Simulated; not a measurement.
# Charge states of Te_Br in Li₆MgBr₈

Te on a Br site (Te_Br) in Li₆MgBr₈ (Fm3̄m), in a supercell of 60 atoms, by PBEsol. Formation energies are given with chemical potentials of the pure elements. For Br that is the Br-rich limit. Other conditions shift all charge states alike, by an amount that depends on the compounds of Te too. Each straight piece belongs to one charge state, whose charge is the slope; dots mark the transition levels.

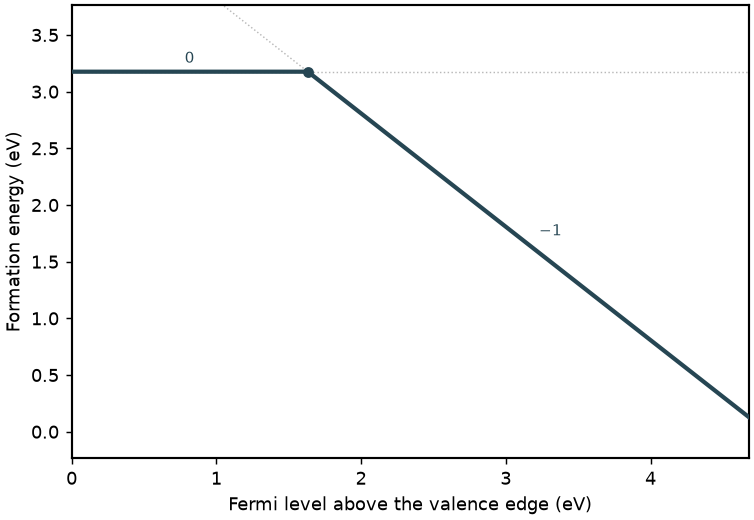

**Which charge state is the lowest with the Fermi level 2.8 eV above the valence edge, and what does the defect cost there?** −1, at 2.01 eV.

**Where is the level ε(0/−1)?** 1.63 eV above the valence edge, which is 3.05 eV below the conduction edge.

**Does it act as a donor or an acceptor when the Fermi level is in the middle of the gap?** As an acceptor: it is negatively charged.

Charge states from 0 to −1 were run. Charged states carry corrections for the periodic images and the potential's zero, of up to 0.05 eV. PBEsol gives a gap of 4.68 eV, probably less than the measured one, and it can misplace deep levels by an eV or more. Te is taken from the pure element. If one of its compounds is more stable under these conditions, the defect costs more, by the same amount in every charge state. Whether Li₆MgBr₈ takes this structure at room conditions isn't tested here.

Unless a measurement is named, the values are calculated.

Wall times in the study that this comes from, which may hold more runs than are used here, all on 4 threads of Arm Neoverse V2, shared host:

| run | level | formula | atoms | charge | k-mesh | cutoff | runs | wall time |
| --- | --- | --- | --- | --- | --- | --- | --- | --- |
| relaxation of atoms | PBEsol | Li24Mg4TeBr31 | 60 | -1 | 1×1×1 | 420 eV | 1 | 55 s |
| relaxation of atoms | PBEsol, spin-polarised | Li24Mg4TeBr31 | 60 | 0 | 1×1×1 | 420 eV | 1 | 2.9 min |
| relaxation of atoms | PBEsol | Li6MgBr8 | 60 | 0 | 1×1×1 | 420 eV | 1 | 17 s |
| SCF and bands | PBEsol | Li6MgBr8 | 15 | 0 | 5×5×5 | 420 eV | 2 | 19 to 20 s each |
| SCF, from a saved state | PBEsol | Li24Mg4TeBr31 | 60 | -1 | 2×2×2 | 420 eV | 1 | 1.8 min |
| SCF, from a saved state | PBEsol, spin-polarised | Li24Mg4TeBr31 | 60 | 0 | 2×2×2 | 420 eV | 1 | 4.4 min |
| SCF and fields at the nuclei, from a saved state | PBEsol, spin-polarised | Li24Mg4TeBr31 | 60 | 0 | 2×2×2 | 420 eV | 1 | 4.5 min |
| SCF | PBEsol | Li6MgBr8 | 60 | 0 | 2×2×2 | 420 eV | 1 | 15 s |
| place-levels (post-processing) | PBEsol | Li24Mg4TeBr31 | 60 | 0 | – | – | 1 | 0.27 s |

Each time is that of one step. Some steps read the files of earlier runs, which need not all be listed here.
